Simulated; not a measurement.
## Energy of ZrS$_{2}$ along a strain of the cell

System: ZrS$_{2}$ (P-3m1, 3 atoms in the cell).
Method: DFT LDA, scalar-relativistic, plane waves, PAW, PAW set soft_1, no spin polarisation.

The 7 runs differ only in the geometry, by a strain of the cell at fixed fractional positions. Against run 4, the strain is εzz = η. The structure derives from an entry of the Crystallography Open Database.

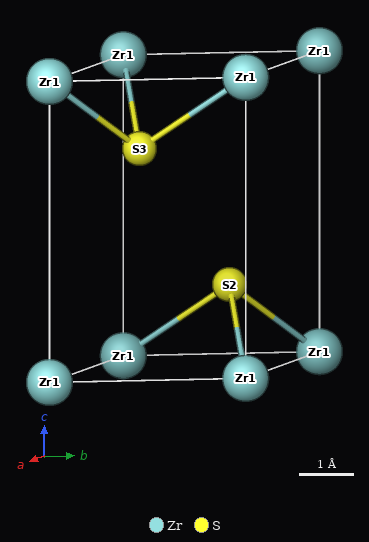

Figure 1. The structure of run 4 (ball-and-stick view of the cell of the calculation, seen slightly off an axis; atoms are numbered from 1 in the order of the input).

**Input of run 4**
```yaml
crystal:
  lattice:
    - [3.6797, 0.0, 0.0]
    - [-1.83985, 3.1867136783, 0.0]
    - [0.0, 0.0, 5.6490878706]
  atoms:
    - { symbol: Zr, position: [0.0, 0.0, 0.0] }
    - { symbol: S, position: [0.3333333333, 0.6666666667, 0.2570116239] }
    - { symbol: S, position: [0.6666666667, 0.3333333333, 0.7429883761] }
basis:
  ecutwfc: 420
kpoints:
  mp_grid: { grid: [12, 12, 6] }
hamiltonian:
  xc: lda
  pseudopotentials: { kind: paw, paw: { folder: soft_1 } }
scf:
  occupations: { method: gaussian, width: 0.05 }
output:
  forces: true
  stress: true
  eigenvalues: true
```

Command:
```bash
dft run input.yaml --threads 1 --pin off --max-ram 2048MiB --backend cpu --events-out ev --progress --plain --runs-dir out
```

Run 5 differs from it as follows:
```diff
-    - [0.0, 0.0, 5.6490878706]
+    - [0.0, 0.0, 5.8751]
```

**Results, with one run withheld**

| run | strain parameter η (%) | free energy per atom, from the lowest run given (meV) | pressure (GPa) | gap on the mesh (eV) |
| --- | --- | --- | --- | --- |
| 1 | −12.0000 | 94.89 | 8.54 | 0.35 |
| 2 | −7.9993 | 29.43 | 3.25 | 0.49 |
| 3 | −4.0004 | 0.00 | −1.10 | 0.49 |
| 4 | 0.0000 | 2.36 | −4.67 | 0.52 |
| 5 | 4.0009 | ? | ? | ? |
| 6 | 7.9997 | 88.48 | −9.99 | 0.57 |
| 7 | 12.0004 | 166.42 | −11.94 | 0.41 |

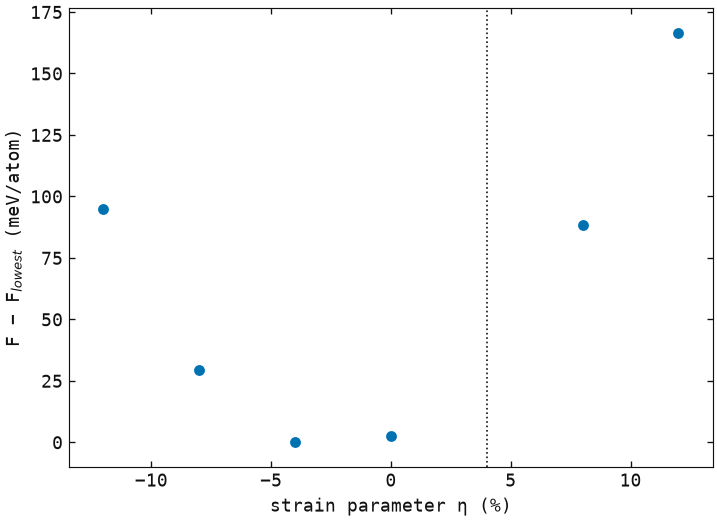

Figure 2. Free energy per atom of the runs given; the dotted line marks run 5.

What should run 5 give?

A cubic polynomial in the coordinate, fitted to the 6 runs given, misses them by at most 0.26 meV per atom. With x = η + 0.6666, it reads F = −0.30431 + 3.0534 x + 0.90944 x² − 0.0088445 x³ (meV per atom). At run 5 it gives 32.86 meV per atom, and the run itself gives 32.90. The fit has its minimum at η = −2.3061 %. The gap on the mesh lies between 0.35 eV (run 1) and 0.57 eV (run 6); run 5 has 0.56 eV. These are gaps of this functional on this mesh, which can miss the band edges; they aren't the measured gap.

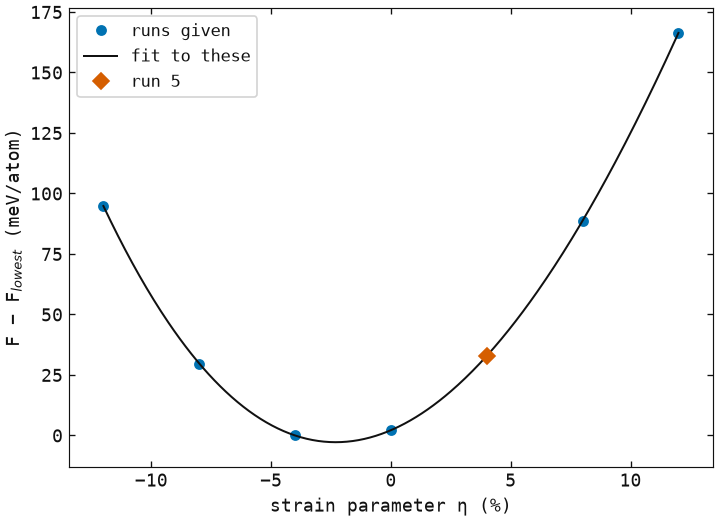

Figure 3. The fit and the withheld run.

**Output, shortened to warnings, some set-up lines, iterations and results (run 5)**
```
Warning: [file] the record states the generating functional pbe (its physics header spells it `PBE`), which answers neither for hamiltonian.xc's functional nor for the lda family's — results may be inconsistent (PPs are generated against a specific XC)
Warning: [file] the record states the generating functional pbe (its physics header spells it `PBE`), which answers neither for hamiltonian.xc's functional nor for the lda family's — results may be inconsistent (PPs are generated against a specific XC)
Basis set: ecut = 420 eV, 1387 PW (Γ)
Symmetry: 12 space group operations
k-points: 100 of 864
Initial density: superposition of atomic densities (chi_scale 0.1, normalization cell, long waves kept (reshape's long-wave potential 0.06 eV rms))
[...]
SCF iter   1: F=—  HF=-5822.425161 eV  |F-HF|=—  |Δ(HF+E_count)|=         —  Δρ=4.96e-2  dr2=6.18e0  ethr=3.10e-3  ⟨swp⟩=6.1  Hψ=9812  notcnv=0
SCF iter   2: F=—  HF=-5821.436482 eV  |F-HF|=—  |Δ(HF+E_count)|=   9.89e-1  Δρ=2.27e-2  dr2=1.36e0  ethr=3.10e-3  ⟨swp⟩=3.0  Hψ=3335  notcnv=0
SCF iter   3: F=—  HF=-5821.154761 eV  |F-HF|=—  |Δ(HF+E_count)|=   2.82e-1  Δρ=4.48e-3  dr2=2.24e-2  ethr=3.10e-3  ⟨swp⟩=2.8  Hψ=2682  notcnv=0
SCF iter   4: F=—  HF=-5821.149990 eV  |F-HF|=—  |Δ(HF+E_count)|=   4.77e-3  Δρ=1.06e-3  dr2=1.54e-3  ethr=9.32e-5  ⟨swp⟩=2.2  Hψ=3091  notcnv=0
SCF iter   5: F=—  HF=-5821.149936 eV  |F-HF|=—  |Δ(HF+E_count)|=   5.40e-5  Δρ=3.85e-4  dr2=1.48e-4  ethr=6.42e-6  ⟨swp⟩=2.0  Hψ=2288  notcnv=0
SCF iter   6: F=—  HF=-5821.149967 eV  |F-HF|=—  |Δ(HF+E_count)|=   3.13e-5  Δρ=6.25e-5  dr2=3.50e-6  ethr=6.16e-7  ⟨swp⟩=2.0  Hψ=2222  notcnv=0
SCF iter   7: F=—  HF=-5821.149971 eV  |F-HF|=—  |Δ(HF+E_count)|=   3.48e-6  Δρ=1.47e-5  dr2=2.29e-7  ethr=1.46e-8  ⟨swp⟩=2.3  Hψ=2413  notcnv=0
SCF iter   8: F=-5821.149971 eV  HF=-5821.149971 eV  |F-HF|=1.71e-9  |Δ(HF+E_count)|=   8.60e-8  Δρ=2.90e-6  dr2=7.16e-9  ethr=4.17e-10  ⟨swp⟩=6.3  Hψ=7779  notcnv=0
SCF 1 converged in 8 iterations: F = -5821.149971 eV  dr2 = 7.16e-9
SCF converged after 8 iterations
Free energy (F): -5821.149971 eV
Harris-Foulkes:  -5821.149971 eV  (|F-HF|=1.71e-9)
Internal energy: -5821.149971 eV  (E = F + TS)
E sigma→0 (E₀):  -5821.149971 eV
Fermi energy:    7.145111 eV
--- Per-component energies (eV) ---
  E_band       = -171.959789
  E_kinetic    = 523.939892
  E_local      = -1247.165832  (includes V_loc(G=0)·N_el)
  E_nonlocal   = 147.678549
  E_hartree    = 433.810756
  E_xc         = -328.999969
  E_vxc        = -347.066753  (∫ρ·V_xc dr)
  E_paw        = -4011.865022  (= ΣΔE_a)
  E_vpaw       = -116.966632  (= ΣTr[D̂ρ^β])
  E_aug_tail   = -0.000022  (compensation charges beyond the density's cutoff)
  E_ewald      = -1339.225118
  E_core_change = 0.676796  (= ΣΔE_core)
  E_smearing   = -0.000000  (= −TS)
  E_closure    = -0.000000  (closes the sum)
  Σ components = -5821.149971   (vs F -5821.149971, Δ=0.00e0)
--- Forces (eV/Å), atoms counted from 1 ---
  atom   1  Zr    -0.00000000    -0.00000000     0.00000000
  atom   2  S     -0.00000000    -0.00000000    -0.98937759
  atom   3  S      0.00000000     0.00000000     0.98937759
  max |Σ_I F_I| component: 9.25e-18 eV/Å
--- Stress (GPa, compression-positive) ---
       -7.450482       0.000000       0.000000
        0.000000      -7.450482       0.000000
        0.000000       0.000000      -7.899299
  P = ⅓ Tr σ = -7.6001 GPa (-76.001 kbar)
```

The program warns: the PAW datasets were made with another functional.

Timing: 7 timed runs behind this (LDA single point; inputs of 3 atoms) took 9.2 to 13 s of wall time each (median 11 s), on one thread of Arm Neoverse N1. The hosts were shared, so the times are rough. The program was a development build.
